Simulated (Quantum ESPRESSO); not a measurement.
# Ir: phonon dispersion

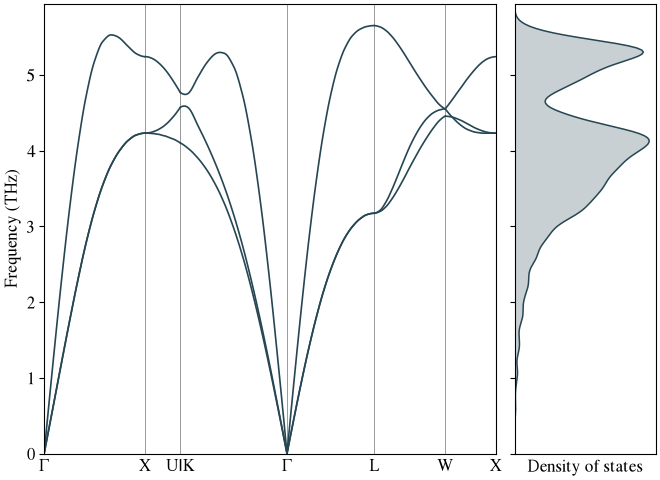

Iridium (Ir), cubic, space group Fm3̄m (No. 225); a = 3.869 Å. Frequencies computed with PBE in Quantum ESPRESSO by density-functional perturbation theory on 4 × 4 × 4 wavevectors (a plane-wave cutoff of 925 eV and 16 × 16 × 16 k-points), at the computed lattice constants. The density of states beside it is slightly smoothed.

One atom in the primitive cell leaves just the three acoustic branches. The top of the dispersion is 5.65 THz, reached at L. Half of the modes lie below 4.08 THz. Along Γ–X, for example, the two lowest branches coincide: they are the transverse acoustic pair, which reaches 4.23 THz at X. The slopes of the acoustic branches next to Γ give speeds of sound towards X of 2.7 km/s for the two transverse waves and 5.2 km/s for the longitudinal one.

| point | frequencies (THz) |
| --- | --- |
| Γ | 0.00 (3×) |
| X | 4.23 (2×), 5.24 |
| U, K | 4.10, 4.57, 4.77 |
| L | 3.17 (2×), 5.65 |
| W | 4.46, 4.55 (2×) |

Wall times in the study that this comes from, which may hold more runs than are used here (PBE, Ir, 1 atom, k-mesh 16×16×16, cutoff 68 Ry, q-mesh 4×4×4), on shared hosts:

| program | run | hardware | wall time |
| --- | --- | --- | --- |
| Quantum ESPRESSO's ph.x | phonons by linear response | 4 MPI ranks of Arm Neoverse V2 | 57 min |
| Quantum ESPRESSO's matdyn.x | phonon dispersion | 1 thread of Arm Neoverse V2 | 0.45 s |

Each time is that of one step. Some steps read the files of earlier runs, which need not all be listed here.

[This study's Quantum ESPRESSO runs used version 7.5.]
